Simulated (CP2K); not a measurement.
# O3 (ozone) at PBE/DZVP-MOLOPT-SR-GTH (core potential)

Aim: the vertical singlet–triplet gap of O3 (ozone) at PBE/DZVP-MOLOPT-SR-GTH (core potential), from 2 runs. 

The results are computed with CP2K 2026.2.

2 further runs of the same task are left out: 2 that didn't finish.

**The experiment to reproduce.**

NIST CCCBDB quotes, for the gas: dipole moment 0.53 D.

How close the calculation comes is told below.

### 1 The molecule

The species is O3 (3 atoms), meant as a singlet with charge 0. As SMILES, `O=[O+][O-]`. Geometry: relaxed at PBE0-D4/def2-TZVP.

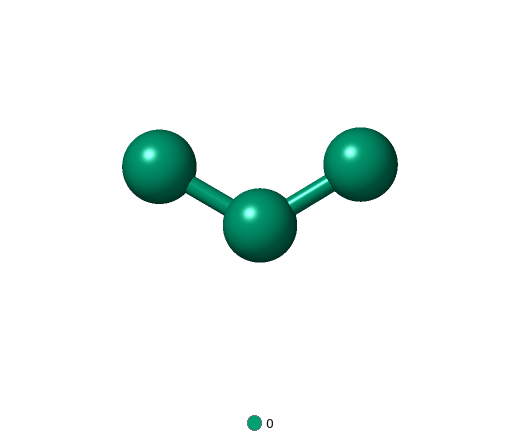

The structure, seen from a chosen angle (oxygen teal).

### 2 The energy at PBE/DZVP-MOLOPT-SR-GTH (core potential)

File qs.inp:

```
&GLOBAL
   PROJECT_NAME qs
   RUN_TYPE ENERGY
   PRINT_LEVEL MEDIUM
&END GLOBAL

&FORCE_EVAL
   METHOD QUICKSTEP
   &DFT
      BASIS_SET_FILE_NAME BASIS_MOLOPT
      POTENTIAL_FILE_NAME GTH_POTENTIALS
      CHARGE 0
      MULTIPLICITY 1
      &QS
         METHOD GPW
         EPS_DEFAULT 1.0E-10
      &END QS
      ! plane-wave cutoff in Ry
      &MGRID
         CUTOFF 400
         REL_CUTOFF 50
         NGRIDS 4
      &END MGRID
      &POISSON
         PERIODIC NONE
         POISSON_SOLVER MULTIPOLE
      &END POISSON
      ! SCF settings
      &SCF
         SCF_GUESS ATOMIC
         EPS_SCF 1.0E-06
         MAX_SCF 30
         &OT ON
            MINIMIZER DIIS
            PRECONDITIONER FULL_ALL
         &END OT
         &OUTER_SCF
            EPS_SCF 1.0E-06
            MAX_SCF 8
         &END OUTER_SCF
      &END SCF
      &XC
         &XC_FUNCTIONAL PBE
         &END XC_FUNCTIONAL
      &END XC
      &PRINT
         &MOMENTS
            PERIODIC F
            REFERENCE COM
            MAX_MOMENT 1
         &END MOMENTS
         &MO_CUBES
            NLUMO 1
            NHOMO -1
            WRITE_CUBE F
         &END MO_CUBES
         &HIRSHFELD OFF
         &END HIRSHFELD
      &END PRINT
   &END DFT
   ! atoms, cell and kinds
   &SUBSYS
      ! vacuum box
      &CELL
         ABC [angstrom] 8.5 8.4 7.7
         PERIODIC NONE
      &END CELL
      &COORD
         UNIT bohr
         O      1.6038106    -1.0127042     0.7738428
         O     -0.4325583    -0.6001770    -0.3012223
         O     -1.1712523     1.6128812    -0.4726205
      &END COORD
      &TOPOLOGY
         &CENTER_COORDINATES
         &END CENTER_COORDINATES
      &END TOPOLOGY
      &KIND O
         BASIS_SET DZVP-MOLOPT-SR-GTH-q6
         POTENTIAL GTH-PBE-q6
      &END KIND
   &END SUBSYS
&END FORCE_EVAL
```

Run with:

```console
$ OMP_NUM_THREADS=1 cp2k.psmp qs.inp > qs.out
```

The log of the run:

```text
CP2K| version string:                                       CP2K version 2026.2
[...]
 GLOBAL| Method name                                                        CP2K
[...]
 GLOBAL| Run type                                                         ENERGY
[...]
 DFT| Spin restricted Kohn-Sham (RKS) calculation                            RKS
 DFT| Multiplicity                                                             1
[...]
 DFT| Charge                                                                   0
[...]
 FUNCTIONAL| PBE:
 QS| Method:                                                                 GPW
[...]
 QS| Density cutoff [a.u.]:                                                200.0
[...]
 QS| Relative density cutoff [a.u.]:                                        25.0
[...]
                             - Atoms:                                          3
[...]
                             - Spherical basis functions:                     39
[...]
 Number of electrons:                                                         18
[...]
     1 OT DIIS     0.15E+00    1.6     0.37326964       -45.6445587007 -4.56E+01
[...]
    26 OT DIIS     0.15E+00    2.6     0.00000052       -47.8326026708 -1.18E-09
  *** SCF run converged in    26 steps ***
[...]
  Overlap energy of the core charge distribution:               0.00000000041281
  Self energy of the core charge distribution:               -124.57862123699663
  Core Hamiltonian energy:                                     35.14727837664912
  Hartree energy:                                              51.90528152831028
  Exchange-correlation energy:                                -10.30654133918776
  Total energy:                                               -47.83260267081216
[...]
                     Mulliken Population Analysis
 #  Atom  Element  Kind  Atomic population                           Net charge
       1     O        1          6.120878                             -0.120878
       2     O        1          5.758234                              0.241766
       3     O        1          6.120887                             -0.120887
 # Total charge                             18.000000                 -0.000000
[...]
  Dipole moment [Debye]
    X= -0.3149980E+00 Y= -0.4379708E+00 Z= -0.2206027E+00  Total=      0.5828445
[...]
 HOMO - LUMO gap [eV] :    1.936638
 ENERGY| Total FORCE_EVAL ( QS ) energy [hartree]            -47.832602670812165
[...]
```

Run time: 1.8 min. Hardware: 1 thread of AMD EPYC (Zen 3), shared host; peak memory 0.56 GiB.

### 3 The triplet, same level

File calc.inp:

```
&GLOBAL
  PROJECT_NAME calc
  RUN_TYPE ENERGY
  PRINT_LEVEL MEDIUM
&END
&FORCE_EVAL
  METHOD QUICKSTEP
  &DFT
    BASIS_SET_FILE_NAME BASIS_MOLOPT
    POTENTIAL_FILE_NAME GTH_POTENTIALS
    CHARGE 0
    MULTIPLICITY 3
    UNRESTRICTED_KOHN_SHAM T
    &QS
      METHOD GPW
      EPS_DEFAULT 1.0E-10
    &END
    &MGRID
      CUTOFF 400
      REL_CUTOFF 50
      NGRIDS 4
    &END
    &POISSON
      PERIODIC NONE
      POISSON_SOLVER MULTIPOLE
    &END
    &SCF
      SCF_GUESS ATOMIC
      EPS_SCF 1.0E-06
      MAX_SCF 50
      &OT ON
        MINIMIZER CG
        PRECONDITIONER FULL_ALL
      &END
      &OUTER_SCF
        EPS_SCF 1.0E-06
        MAX_SCF 5
      &END
    &END
    &XC
      &XC_FUNCTIONAL PBE
      &END
    &END
    &PRINT
      &MOMENTS
        PERIODIC F
        REFERENCE COM
        MAX_MOMENT 1
      &END
      &MO_CUBES
        NLUMO 1
        NHOMO -1
        WRITE_CUBE F
      &END
      &HIRSHFELD OFF
      &END
    &END
  &END
  &SUBSYS
    &CELL
      ABC [angstrom] 8.5 8.4 7.7
      PERIODIC NONE
    &END
    &COORD
      O      0.848700    -0.535900     0.409500
      O     -0.228900    -0.317600    -0.159400
      O     -0.619800     0.853500    -0.250100
    &END
    &TOPOLOGY
      &CENTER_COORDINATES
      &END
    &END
    &KIND O
      BASIS_SET DZVP-MOLOPT-SR-GTH-q6
      POTENTIAL GTH-PBE-q6
    &END
  &END
&END
```

Run with:

```console
$ OMP_NUM_THREADS=1 cp2k.psmp calc.inp > calc.out
```

The log of the run:

```text
CP2K| version string:                                       CP2K version 2026.2
[...]
 GLOBAL| Method name                                                        CP2K
[...]
 GLOBAL| Run type                                                         ENERGY
[...]
 DFT| Spin unrestricted (spin-polarized) Kohn-Sham calculation               UKS
 DFT| Multiplicity                                                             3
[...]
 DFT| Charge                                                                   0
[...]
 FUNCTIONAL| PBE:
 QS| Method:                                                                 GPW
[...]
 QS| Density cutoff [a.u.]:                                                200.0
[...]
 QS| Relative density cutoff [a.u.]:                                        25.0
[...]
                             - Atoms:                                          3
[...]
                             - Spherical basis functions:                     39
[...]
 Number of electrons:                                                         10
[...]
     1 OT CG       0.15E+00    3.5     0.16446442       -45.8072593216 -4.58E+01
[...]
     8 OT CG       0.36E+00    3.3     0.00000096       -47.7796315327 -6.52E-10
  *** SCF run converged in     8 steps ***
[...]
  Overlap energy of the core charge distribution:               0.00000000041281
  Self energy of the core charge distribution:               -124.57862123699663
  Core Hamiltonian energy:                                     35.42948688455593
  Hartree energy:                                              51.72813317492736
  Exchange-correlation energy:                                -10.35863035558239
  Total energy:                                               -47.77963153268292
[...]
                     Mulliken Population Analysis
 #  Atom  Element  Kind  Atomic population (alpha,beta) Net charge  Spin moment
       1     O        1         3.432309     2.683817    -0.116127     0.748492
       2     O        1         3.135164     2.632993     0.231843     0.502170
       3     O        1         3.432527     2.683189    -0.115716     0.749337
 # Total charge and spin       10.000000     8.000000    -0.000000     2.000000
[...]
  Dipole moment [Debye]
    X= -0.2215258E+00 Y= -0.3044632E+00 Z= -0.1549239E+00  Total=      0.4071522
[...]
 HOMO - LUMO gap [eV] :    0.634306
 ENERGY| Total FORCE_EVAL ( QS ) energy [hartree]            -47.779631532682920
[...]
```

Run time: 4.9 min. Hardware: 1 thread of AMD EPYC (Zen 3), shared host; peak memory 0.69 GiB.

### 4 What came out

At PBE/DZVP-MOLOPT-SR-GTH (core potential):

```
                                        quantity         value
                           singlet: total energy  -47.83260 Eh
                          singlet: dipole moment        0.58 D
                            singlet: HOMO energy      -7.62 eV
                            singlet: LUMO energy      -5.68 eV
                          singlet: HOMO–LUMO gap       1.94 eV
                           triplet: total energy  -47.77963 Eh
                          triplet: dipole moment        0.41 D
     triplet: HOMO energy (highest over α and β)      -6.00 eV
                                   triplet: ⟨S²⟩         2.006
vertical energy of the triplet above the singlet      1.441 eV
```

At this shape the triplet lies 1.44 eV (139 kJ/mol) above the singlet. At PBE/DZVP-MOLOPT-SR-GTH: The measured dipole moment is 0.53 D (NIST CCCBDB); the computed value is 0.05 D (10 %) too high.
